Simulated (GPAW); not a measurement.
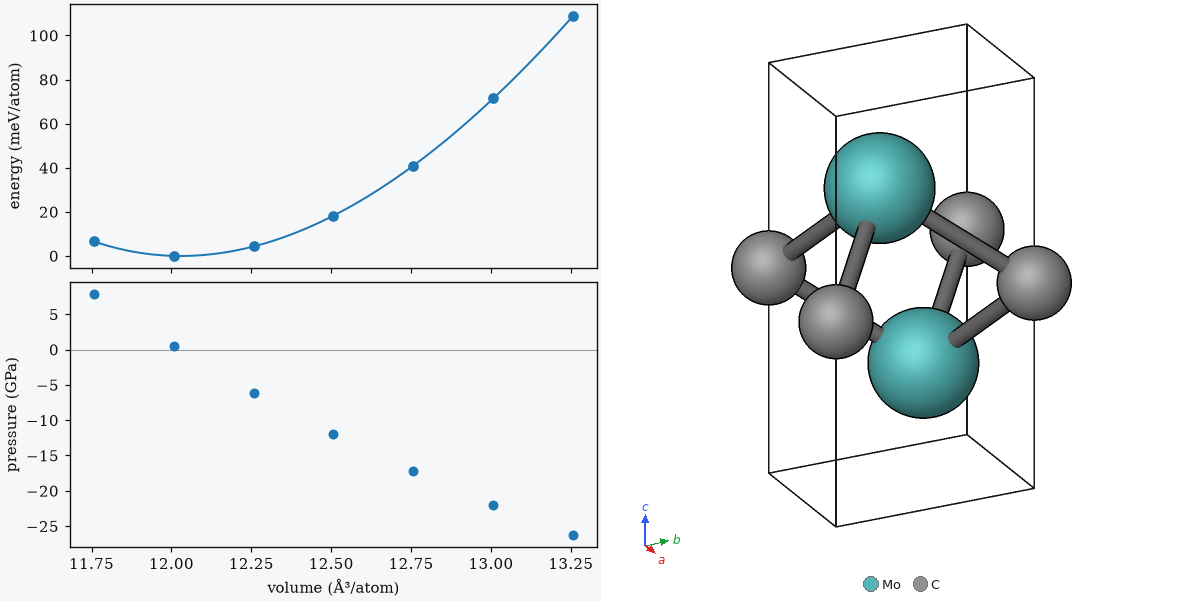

Plotted: energy and pressure against volume for Mo₂C, space group P-3m1 (No. 164). The conventional cell is drawn beside the plot.

Cell as given: a = 3.056 Å, b = 3.056 Å, c = 4.639 Å, α = 90.00°, β = 90.00°, γ = 120.00°; 3 atoms.

Calculation (GPAW 26.7.0): PAW DFT in plane waves, on a grid or in atomic orbitals, no spin polarisation; energies at scaled volumes of the given cell, shape and fractions fixed, counted from the fit's minimum, third-order Birch-Murnaghan fit. Level: LDA.

```json
{"setting": "k mesh", "value": "8×8×5"}
{"setting": "occupations", "value": "Fermi–Dirac"}
{"setting": "smearing width", "value": "0.05 eV"}
{"setting": "potentials", "value": "GPAW PAW data sets (gpaw data 1.2.1)"}
{"setting": "wave cutoff", "value": "800 eV"}
{"setting": "program settings", "value": "basis pw"}
```

### What equilibrium volume and bulk modulus follow from the curve?

A third-order Birch–Murnaghan fit gives V0 = 12.03 Å³/atom, B0 = 331 GPa and B′ = 4.3.

### What does the pressure do across the range?

It falls from 7.80 GPa at volume 11.76 Å³/atom to −26.21 GPa at 13.26 Å³/atom, and changes sign near 12.02 Å³/atom.

Caveats: shape and atomic fractions are frozen while scaling, which makes layered, chain and framework solids too stiff.

The computed values:

| volume (Å³/atom) | energy (meV/atom) | pressure (GPa) |
| --- | --- | --- |
| 11.76 | 7 | 7.80 |
| 12.01 | 0 | 0.47 |
| 12.26 | 4 | −6.10 |
| 12.51 | 18 | −11.99 |
| 12.76 | 41 | −17.26 |
| 13.01 | 71 | −21.98 |
| 13.26 | 109 | −26.21 |

Run time: the LDA equation of state behind this (3 atoms in its input) took 1.8 min (wall time) on one thread of AMD EPYC 9R45 (Zen 5). The host was shared, so the time is rough.
